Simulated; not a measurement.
**SnO: geometry relaxation (part 1 of 2)**

System: SnO (P4/nmm, 4 atoms in the cell).
Method: DFT PBE+D3(BJ), scalar-relativistic, plane waves, PAW, no spin polarisation.

The structure derives from an entry of the Crystallography Open Database. It belongs to a series of runs on one base structure; here: relaxed at 22 GPa.

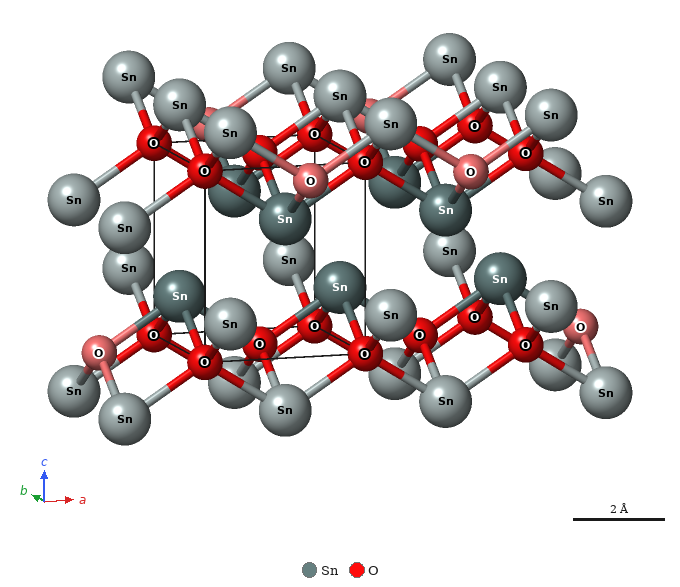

*The structure as given in the input (ball-and-stick view of the cell of the calculation, repeated 2 × 1 × 1, seen slightly off an axis; neighbours outside the cell are drawn fainter).*

**Input**
```yaml
crystal:
  lattice:
    - [3.7029262471, 0.0, 0.0]
    - [0.0, 3.7029262471, 0.0]
    - [0.0, 0.0, 4.2771922208]
  atoms:
    - { symbol: Sn, position: [0.0, 0.5, 0.2731388325] }
    - { symbol: Sn, position: [0.5, 0.0, 0.7268611675] }
    - { symbol: O, position: [0.0, 0.0, 0.0] }
    - { symbol: O, position: [0.5, 0.5, 0.0] }
basis:
  ecutwfc: 420
kpoints:
  mp_grid: { grid: [12, 12, 10] }
hamiltonian:
  xc: pbe
  dispersion: d3bj
scf:
  occupations: { method: fermi_dirac, width: 0.15 }
output:
  forces: true
  stress: true
  eigenvalues: true
relax:
  adjacent_minimum: "off"
  f_tol: 0.001
  max_steps: 60
  cell: { stress_tol: 0.02, p_target: 22.0 }
```

Run on 1 thread of Arm Neoverse V1, 24 GiB of memory available, shared host.

Run as:
```bash
dft run input.yaml --threads 1 --pin off --max-ram 3072MiB --backend cpu --events-out ev --progress --plain --runs-dir out
```

**Log**
```
Engine: dft, aarch64-unknown-linux-gnu
Pseudopotentials: kind: paw
Pseudopotential: Sn, paw, valence charge 14, recommended cutoff 420 eV (normal), Sn.paw
Pseudopotential: O, paw, valence charge 6, recommended cutoff 420 eV (normal), O.paw
Functional definition: PBE
  parameter kappa = 0.804
  parameter beta = 0.06672455060314922
  exchange = pbe_x(kappa = kappa, mu = beta*pi^2/3)
  correlation = pbe_c(beta = beta)
Crystal: 4 atoms, lattice volume = 58.647 Å³
Basis set: ecut = 420 eV, 1159 PW (Γ), exchange–correlation on 50×50×60 points (8 copies of the dense FFT grid, shifted against one another)
Bands: 24, of which v1, the nominal top of the filled ones, is band 20 counted from 1 (19 counted from 0)
Symmetry: 16 space group operations
Space group: P4/nmm (ITA 129), of the structure as read, at distance tolerance 3.9e-5 Å
k-points: 168 of 1440
Non-local potential: Sn, projectors of the file, l = 0: 2, l = 1: 2, l = 2: 2, l = 3: 2
Non-local potential: O, projectors of the file, l = 0: 2, l = 1: 2, l = 2: 1
PAW form: soft (Blöchl's): semilocal exchange-correlation on the pseudo side does not see the compensation charge
PAW one-centre angular grid: Sn, 590 points (default); XC on 64 Gauss nodes
PAW one-centre angular grid: O, 110 points (default); XC on 64 Gauss nodes
Initial density: superposition of atomic densities (neutral atoms: chi_scale 0, normalization atom), corrected by the library's trained network
Initial wavefunctions: pseudopotential atomic-orbital guess
Functional: x = pbe(κ = 0.804, μ = 0.2195149727645171), c = pbe(β = 0.06672455060314922)
SCF iter   1: F=—  HF=-13184.014278 eV  |F-HF|=—  |Δ(HF+E_count)|=         —  Δρ=3.97e-3  dr2=3.08e-3  ethr=1.77e-3  ⟨swp⟩=5.5  Hψ=17912  notcnv=0
preconditioner: auto → Kerker (q_TF=auto, 2.560 Å⁻¹)  [metal: Δε(μ)=0.069 eV  Ē_g=18.610 eV  σ=0.150 eV  W_gap=0.11  n_scr=18 (ndim 8)  ℏωp=30.7 eV  f_vac=0.000  D(μ)=0.40/eV (n_scr^D=0)]
SCF iter   2: F=—  HF=-13184.013664 eV  |F-HF|=—  |Δ(HF+E_count)|=   6.14e-4  Δρ=2.08e-3  dr2=1.06e-3  ethr=7.69e-6  ⟨swp⟩=2.7  Hψ=8338  notcnv=0
SCF iter   3: F=—  HF=-13184.013839 eV  |F-HF|=—  |Δ(HF+E_count)|=   1.75e-4  Δρ=7.61e-4  dr2=2.15e-4  ethr=2.65e-6  ⟨swp⟩=3.0  Hψ=7588  notcnv=0
SCF iter   4: F=—  HF=-13184.013824 eV  |F-HF|=—  |Δ(HF+E_count)|=   1.49e-5  Δρ=1.90e-4  dr2=1.79e-5  ethr=5.37e-7  ⟨swp⟩=2.0  Hψ=5444  notcnv=0
SCF iter   5: F=—  HF=-13184.013784 eV  |F-HF|=—  |Δ(HF+E_count)|=   4.05e-5  Δρ=6.56e-5  dr2=3.69e-6  ethr=4.47e-8  ⟨swp⟩=3.0  Hψ=7528  notcnv=0
SCF iter   6: F=—  HF=-13184.013783 eV  |F-HF|=—  |Δ(HF+E_count)|=   4.84e-7  Δρ=2.67e-5  dr2=5.91e-7  ethr=9.22e-9  ⟨swp⟩=2.9  Hψ=7623  notcnv=0
SCF iter   7: F=-13184.013783 eV  HF=-13184.013783 eV  |F-HF|=3.12e-8  |Δ(HF+E_count)|=   1.01e-7  Δρ=8.27e-6  dr2=3.69e-8  ethr=2.50e-10  ⟨swp⟩=4.0  Hψ=16178  notcnv=0
SCF 1 converged in 7 iterations: F = -13184.013783 eV  dr2 = 3.69e-8
  greatest PAW one-centre occupation: 0.994 electrons in one spin orbital (limit 2), on the Sn atom at site 1 (counted from 0), in its partial waves of l = 2
relax step   1: F+E_penalty+E_count = -13184.01378329 eV  Δ(F+E_penalty+E_count) = +0.000e0 eV  max|allowed force component| = 1.518e-4 eV/Å  Δτ_max = 0.0000 Å  P = +10.993 GPa  Ω = 58.647 Å³  (7 SCF iters, dr2 threshold 1.00e-7 eV, accepted)
Crystal: 4 atoms, lattice volume = 52.473 Å³
Basis set: ecut = 420 eV, 989 PW (Γ), exchange–correlation on 50×50×60 points (8 copies of the dense FFT grid, shifted against one another)
Initial density: handed on by an earlier stage of this run
Initial wavefunctions: those handed on with the density
iter 1 solved again at ethr=1.43e-4 eV; its pass at ethr=3.10e-3 eV (dr2=5.71e-2 eV) is discarded
SCF iter   1: F=—  HF=-13183.346462 eV  |F-HF|=—  |Δ(HF+E_count)|=         —  Δρ=1.17e-2  dr2=5.98e-2  ethr=1.43e-4  ⟨swp⟩=1.7  Hψ=22791  notcnv=0
preconditioner: auto → Kerker (q_TF=auto, 2.608 Å⁻¹)  [metal: Δε(μ)=0.064 eV  Ē_g=19.016 eV  σ=0.150 eV  W_gap=0.11  n_scr=18 (ndim 8)  ℏωp=32.4 eV  f_vac=0.000  D(μ)=0.42/eV (n_scr^D=0)]
SCF iter   2: F=—  HF=-13183.332228 eV  |F-HF|=—  |Δ(HF+E_count)|=   1.42e-2  Δρ=6.09e-3  dr2=2.11e-2  ethr=1.43e-4  ⟨swp⟩=2.0  Hψ=7367  notcnv=0
SCF iter   3: F=—  HF=-13183.326846 eV  |F-HF|=—  |Δ(HF+E_count)|=   5.38e-3  Δρ=2.08e-3  dr2=2.90e-3  ethr=5.27e-5  ⟨swp⟩=2.8  Hψ=7641  notcnv=0
SCF iter   4: F=—  HF=-13183.326179 eV  |F-HF|=—  |Δ(HF+E_count)|=   6.66e-4  Δρ=7.61e-4  dr2=5.93e-4  ethr=7.25e-6  ⟨swp⟩=3.0  Hψ=8137  notcnv=0
SCF iter   5: F=—  HF=-13183.326046 eV  |F-HF|=—  |Δ(HF+E_count)|=   1.33e-4  Δρ=2.75e-4  dr2=3.66e-5  ethr=1.48e-6  ⟨swp⟩=2.8  Hψ=6888  notcnv=0
SCF iter   6: F=—  HF=-13183.326030 eV  |F-HF|=—  |Δ(HF+E_count)|=   1.61e-5  Δρ=7.46e-5  dr2=3.77e-6  ethr=9.15e-8  ⟨swp⟩=2.4  Hψ=7217  notcnv=0
SCF iter   7: F=-13183.326031 eV  HF=-13183.326031 eV  |F-HF|=1.10e-8  |Δ(HF+E_count)|=   3.46e-7  Δρ=1.44e-5  dr2=1.33e-7  ethr=1.00e-9  ⟨swp⟩=4.7  Hψ=20533  notcnv=0
SCF 2 converged in 7 iterations: F = -13183.326031 eV  dr2 = 1.33e-7
relax step   2: F+E_penalty+E_count = -13183.32603065 eV  Δ(F+E_penalty+E_count) = +6.878e-1 eV  max|allowed force component| = 7.455e-1 eV/Å  Δτ_max = 0.0936 Å  P = +24.404 GPa  Ω = 52.473 Å³  energy of the carried Pulay correction = +2.351e-2 eV  (7 SCF iters, dr2 threshold 4.00e-7 eV, accepted)
Crystal: 4 atoms, lattice volume = 54.173 Å³
Basis set: ecut = 420 eV, 1029 PW (Γ), exchange–correlation on 50×50×60 points (8 copies of the dense FFT grid, shifted against one another)
iter 1 solved again at ethr=2.43e-5 eV; its pass at ethr=3.10e-3 eV (dr2=9.73e-3 eV) is discarded
SCF iter   1: F=—  HF=-13183.595723 eV  |F-HF|=—  |Δ(HF+E_count)|=         —  Δρ=5.35e-3  dr2=9.96e-3  ethr=2.43e-5  ⟨swp⟩=2.0  Hψ=23376  notcnv=0
preconditioner: auto → Kerker (q_TF=auto, 2.594 Å⁻¹)  [metal: Δε(μ)=0.042 eV  Ē_g=19.012 eV  σ=0.150 eV  W_gap=0.07  n_scr=18 (ndim 8)  ℏωp=31.9 eV  f_vac=0.000  D(μ)=0.44/eV (n_scr^D=0)]
SCF iter   2: F=—  HF=-13183.592773 eV  |F-HF|=—  |Δ(HF+E_count)|=   2.95e-3  Δρ=2.74e-3  dr2=2.73e-3  ethr=2.43e-5  ⟨swp⟩=2.4  Hψ=6901  notcnv=0
SCF iter   3: F=—  HF=-13183.591931 eV  |F-HF|=—  |Δ(HF+E_count)|=   8.42e-4  Δρ=5.45e-4  dr2=1.64e-4  ethr=6.82e-6  ⟨swp⟩=2.0  Hψ=6049  notcnv=0
SCF iter   4: F=—  HF=-13183.591892 eV  |F-HF|=—  |Δ(HF+E_count)|=   3.89e-5  Δρ=2.40e-4  dr2=3.76e-5  ethr=4.10e-7  ⟨swp⟩=2.8  Hψ=7366  notcnv=0
SCF iter   5: F=—  HF=-13183.591884 eV  |F-HF|=—  |Δ(HF+E_count)|=   8.34e-6  Δρ=1.00e-4  dr2=4.23e-6  ethr=9.41e-8  ⟨swp⟩=2.1  Hψ=5476  notcnv=0
SCF iter   6: F=—  HF=-13183.591883 eV  |F-HF|=—  |Δ(HF+E_count)|=   9.30e-7  Δρ=2.22e-5  dr2=5.61e-7  ethr=1.06e-8  ⟨swp⟩=2.6  Hψ=7280  notcnv=0
SCF iter   7: F=-13183.591883 eV  HF=-13183.591883 eV  |F-HF|=7.74e-9  |Δ(HF+E_count)|=   5.69e-9  Δρ=6.58e-6  dr2=2.90e-8  ethr=1.00e-9  ⟨swp⟩=6.0  Hψ=18278  notcnv=0
SCF 3 converged in 7 iterations: F = -13183.591883 eV  dr2 = 2.90e-8
relax step   3: F+E_penalty+E_count = -13183.59188282 eV  Δ(F+E_penalty+E_count) = -2.659e-1 eV  max|allowed force component| = 1.472e-2 eV/Å  Δτ_max = 0.0452 Å  P = +21.130 GPa  Ω = 54.173 Å³  energy of the carried Pulay correction = +1.674e-2 eV  (7 SCF iters, dr2 threshold 4.00e-7 eV, accepted)
Crystal: 4 atoms, lattice volume = 53.916 Å³
iter 1 solved again at ethr=3.19e-7 eV; its pass at ethr=3.10e-3 eV (dr2=1.28e-4 eV) is discarded
SCF iter   1: F=—  HF=-13183.558416 eV  |F-HF|=—  |Δ(HF+E_count)|=         —  Δρ=4.73e-4  dr2=1.17e-4  ethr=3.19e-7  ⟨swp⟩=2.0  Hψ=21780  notcnv=0
preconditioner: auto → Kerker (q_TF=auto, 2.596 Å⁻¹)  [metal: Δε(μ)=0.022 eV  Ē_g=19.008 eV  σ=0.150 eV  W_gap=0.04  n_scr=18 (ndim 8)  ℏωp=32.0 eV  f_vac=0.000  D(μ)=0.44/eV (n_scr^D=0)]
SCF iter   2: F=—  HF=-13183.558374 eV  |F-HF|=—  |Δ(HF+E_count)|=   4.16e-5  Δρ=2.20e-4  dr2=4.23e-5  ethr=2.93e-7  ⟨swp⟩=2.7  Hψ=7484  notcnv=0
SCF iter   3: F=—  HF=-13183.558366 eV  |F-HF|=—  |Δ(HF+E_count)|=   8.26e-6  Δρ=1.01e-4  dr2=1.05e-5  ethr=1.06e-7  ⟨swp⟩=2.1  Hψ=7317  notcnv=0
SCF iter   4: F=—  HF=-13183.558363 eV  |F-HF|=—  |Δ(HF+E_count)|=   2.45e-6  Δρ=3.35e-5  dr2=1.17e-6  ethr=2.62e-8  ⟨swp⟩=2.9  Hψ=7743  notcnv=0
SCF iter   5: F=-13183.558363 eV  HF=-13183.558363 eV  |F-HF|=1.25e-8  |Δ(HF+E_count)|=   2.29e-7  Δρ=1.00e-5  dr2=4.57e-8  ethr=1.00e-9  ⟨swp⟩=6.1  Hψ=17876  notcnv=0
SCF 4 converged in 5 iterations: F = -13183.558363 eV  dr2 = 4.57e-8
relax step   4: F+E_penalty+E_count = -13183.55836306 eV  Δ(F+E_penalty+E_count) = +3.352e-2 eV  max|allowed force component| = 6.510e-3 eV/Å  Δτ_max = 0.0023 Å  P = +21.894 GPa  Ω = 53.916 Å³  energy of the carried Pulay correction = +1.774e-2 eV  (5 SCF iters, dr2 threshold 4.00e-7 eV, accepted)
Crystal: 4 atoms, lattice volume = 53.888 Å³
iter 1 solved again at ethr=8.10e-9 eV; its pass at ethr=3.10e-3 eV (dr2=3.24e-6 eV) is discarded
SCF iter   1: F=—  HF=-13183.554620 eV  |F-HF|=—  |Δ(HF+E_count)|=         —  Δρ=7.80e-5  dr2=2.87e-6  ethr=8.10e-9  ⟨swp⟩=2.0  Hψ=21679  notcnv=0
preconditioner: auto → Kerker (q_TF=auto, 2.596 Å⁻¹)  [metal: Δε(μ)=0.002 eV  Ē_g=19.012 eV  σ=0.150 eV  W_gap=0.00  n_scr=18 (ndim 8)  ℏωp=32.0 eV  f_vac=0.000  D(μ)=0.44/eV (n_scr^D=0)]
SCF iter   2: F=—  HF=-13183.554603 eV  |F-HF|=—  |Δ(HF+E_count)|=   1.73e-5  Δρ=3.19e-5  dr2=1.06e-6  ethr=7.17e-9  ⟨swp⟩=2.0  Hψ=5034  notcnv=0
SCF iter   3: F=—  HF=-13183.554603 eV  |F-HF|=—  |Δ(HF+E_count)|=   1.61e-7  Δρ=1.85e-5  dr2=4.21e-7  ethr=2.65e-9  ⟨swp⟩=1.0  Hψ=4032  notcnv=0
SCF iter   4: F=-13183.554603 eV  HF=-13183.554603 eV  |F-HF|=2.15e-9  |Δ(HF+E_count)|=   1.01e-7  Δρ=4.87e-6  dr2=1.36e-8  ethr=7.71e-11  ⟨swp⟩=3.9  Hψ=18082  notcnv=0
SCF 5 converged in 4 iterations: F = -13183.554603 eV  dr2 = 1.36e-8
relax step   5: F+E_penalty+E_count = -13183.55460284 eV  Δ(F+E_penalty+E_count) = +3.760e-3 eV  max|allowed force component| = 5.278e-4 eV/Å  Δτ_max = 0.0001 Å  P = +22.003 GPa  Ω = 53.888 Å³  energy of the carried Pulay correction = +1.786e-2 eV  (4 SCF iters, dr2 threshold 3.08e-8 eV, accepted)
Initial wavefunctions: pseudopotential atomic-orbital guess (no wavefunctions were taken with the density)
iter 1 solved again at ethr=1.41e-7 eV; its pass at ethr=3.10e-3 eV (dr2=5.64e-5 eV) is discarded
SCF iter   1: F=—  HF=-13183.542084 eV  |F-HF|=—  |Δ(HF+E_count)|=         —  Δρ=5.09e-4  dr2=1.90e-5  ethr=1.41e-7  ⟨swp⟩=2.9  Hψ=27494  notcnv=0
SCF iter   2: F=—  HF=-13183.542088 eV  |F-HF|=—  |Δ(HF+E_count)|=   3.63e-6  Δρ=2.54e-4  dr2=5.72e-6  ethr=4.75e-8  ⟨swp⟩=2.0  Hψ=5700  notcnv=0
SCF iter   3: F=—  HF=-13183.542097 eV  |F-HF|=—  |Δ(HF+E_count)|=   9.35e-6  Δρ=8.27e-5  dr2=5.04e-7  ethr=1.43e-8  ⟨swp⟩=2.4  Hψ=5337  notcnv=0
SCF iter   4: F=—  HF=-13183.542097 eV  |F-HF|=—  |Δ(HF+E_count)|=   3.90e-7  Δρ=4.19e-6  dr2=5.67e-9  ethr=1.26e-9  ⟨swp⟩=2.0  Hψ=5720  notcnv=0
SCF iter   5: F=—  HF=-13183.542097 eV  |F-HF|=—  |Δ(HF+E_count)|=  1.80e-10  Δρ=1.04e-6  dr2=5.98e-10  ethr=1.42e-11  ⟨swp⟩=2.1  Hψ=5574  notcnv=0
SCF iter   6: F=—  HF=-13183.542097 eV  |F-HF|=—  |Δ(HF+E_count)|=  2.00e-11  Δρ=3.24e-7  dr2=5.60e-11  ethr=1.49e-12  ⟨swp⟩=2.0  Hψ=7384  notcnv=0
SCF iter   7: F=-13183.542097 eV  HF=-13183.542097 eV  |F-HF|=3.64e-12  |Δ(HF+E_count)|=  1.46e-11  Δρ=7.48e-8  dr2=2.44e-12  ethr=1.00e-12  ⟨swp⟩=6.7  Hψ=18374  notcnv=0
SCF 6 converged in 7 iterations: F = -13183.542097 eV  dr2 = 2.44e-12
relax step   6: F+E_penalty+E_count = -13183.54209655 eV  Δ(F+E_penalty+E_count) = +1.251e-2 eV  max|allowed force component| = 1.653e-3 eV/Å  Δτ_max = 0.0000 Å  P = +21.678 GPa  Ω = 53.888 Å³  stress off target by 3.52e-1 GPa  SCF on the basis re-selected at this cell (its energy is not comparable with the rows above)  (7 SCF iters)
basis re-selected at this cell: Δ(F+E_penalty+E_count) = +1.251e-2 eV, ΔP = -0.324 GPa vs the last step (what re-selecting the basis moved, of the pressure what is left beyond the Pulay correction that the steps carried, after the strain that the cell walked since its last selection, with what the two solves' SCF thresholds leave and, on support functions, any second-order correction that the steps lacked; it is no measure of the basis error at this ecutwfc). This SCF's stress stands 3.52e-1 GPa from its target on what of the cell is left free (relax.cell.stress_tol is 2.00e-2 GPa) and its largest allowed force component is 1.65e-3 eV/Å (relax.f_tol is 1.00e-3 eV/Å): not within both, so this SCF does not close the relaxation
Crystal: 4 atoms, lattice volume = 53.777 Å³
iter 1 solved again at ethr=5.83e-8 eV; its pass at ethr=3.10e-3 eV (dr2=2.33e-5 eV) is discarded
SCF iter   1: F=—  HF=-13183.527394 eV  |F-HF|=—  |Δ(HF+E_count)|=         —  Δρ=2.02e-4  dr2=2.13e-5  ethr=5.83e-8  ⟨swp⟩=2.0  Hψ=21664  notcnv=0
preconditioner: auto → Kerker (q_TF=auto, 2.597 Å⁻¹)  [metal: Δε(μ)=0.006 eV  Ē_g=19.021 eV  σ=0.150 eV  W_gap=0.01  n_scr=18 (ndim 8)  ℏωp=32.0 eV  f_vac=0.000  D(μ)=0.44/eV (n_scr^D=0)]
SCF iter   2: F=—  HF=-13183.527373 eV  |F-HF|=—  |Δ(HF+E_count)|=   2.09e-5  Δρ=9.71e-5  dr2=7.68e-6  ethr=5.32e-8  ⟨swp⟩=2.2  Hψ=7401  notcnv=0
SCF iter   3: F=—  HF=-13183.527371 eV  |F-HF|=—  |Δ(HF+E_count)|=   1.59e-6  Δρ=4.15e-5  dr2=1.63e-6  ethr=1.92e-8  ⟨swp⟩=2.1  Hψ=7354  notcnv=0
SCF iter   4: F=-13183.527371 eV  HF=-13183.527371 eV  |F-HF|=1.18e-7  |Δ(HF+E_count)|=   3.65e-7  Δρ=1.45e-5  dr2=2.19e-7  ethr=7.75e-10  ⟨swp⟩=3.6  Hψ=17363  notcnv=0
SCF 7 converged in 4 iterations: F = -13183.527371 eV  dr2 = 2.19e-7
relax step   7: F+E_penalty+E_count = -13183.52737096 eV  Δ(F+E_penalty+E_count) = +1.473e-2 eV  max|allowed force component| = 2.079e-4 eV/Å  Δτ_max = 0.0013 Å  P = +21.996 GPa  Ω = 53.777 Å³  energy of the carried Pulay correction = +4.530e-4 eV  (4 SCF iters, dr2 threshold 3.10e-7 eV, accepted)
iter 1 solved again at ethr=7.18e-8 eV; its pass at ethr=3.10e-3 eV (dr2=2.87e-5 eV) is discarded
SCF iter   1: F=—  HF=-13183.526892 eV  |F-HF|=—  |Δ(HF+E_count)|=         —  Δρ=2.50e-5  dr2=2.80e-7  ethr=7.18e-8  ⟨swp⟩=3.1  Hψ=28130  notcnv=0
preconditioner: auto → Kerker (q_TF=auto, 2.597 Å⁻¹)  [metal: Δε(μ)=0.006 eV  Ē_g=19.022 eV  σ=0.150 eV  W_gap=0.01  n_scr=18 (ndim 8)  ℏωp=32.0 eV  f_vac=0.000  D(μ)=0.44/eV (n_scr^D=0)]
SCF iter   2: F=—  HF=-13183.526876 eV  |F-HF|=—  |Δ(HF+E_count)|=   1.62e-5  Δρ=1.44e-5  dr2=1.15e-7  ethr=7.00e-10  ⟨swp⟩=2.3  Hψ=6066  notcnv=0
SCF iter   3: F=—  HF=-13183.526876 eV  |F-HF|=—  |Δ(HF+E_count)|=  6.44e-10  Δρ=6.79e-6  dr2=4.76e-8  ethr=2.88e-10  ⟨swp⟩=2.1  Hψ=5670  notcnv=0
SCF iter   4: F=—  HF=-13183.526876 eV  |F-HF|=—  |Δ(HF+E_count)|=   8.86e-9  Δρ=2.55e-6  dr2=4.56e-9  ethr=1.19e-10  ⟨swp⟩=2.4  Hψ=5049  notcnv=0
SCF iter   5: F=—  HF=-13183.526876 eV  |F-HF|=—  |Δ(HF+E_count)|=  3.18e-10  Δρ=4.73e-7  dr2=1.10e-10  ethr=1.14e-11  ⟨swp⟩=2.9  Hψ=8100  notcnv=0
SCF iter   6: F=—  HF=-13183.526876 eV  |F-HF|=—  |Δ(HF+E_count)|=  2.36e-11  Δρ=1.38e-7  dr2=1.25e-11  ethr=1.00e-12  ⟨swp⟩=1.0  Hψ=4060  notcnv=0
SCF iter   7: F=-13183.526876 eV  HF=-13183.526876 eV  |F-HF|=1.82e-12  |Δ(HF+E_count)|=    0.00e0  Δρ=5.74e-8  dr2=1.69e-12  ethr=1.00e-12  ⟨swp⟩=6.2  Hψ=17294  notcnv=0
SCF 8 converged in 7 iterations: F = -13183.526876 eV  dr2 = 1.69e-12
```

The PBE+D3(BJ) cell relaxation behind this (4 atoms in its input) took 2.2 min (wall time) on one thread of Arm Neoverse V1. The machine was shared, so the time is rough. The program was a development build.
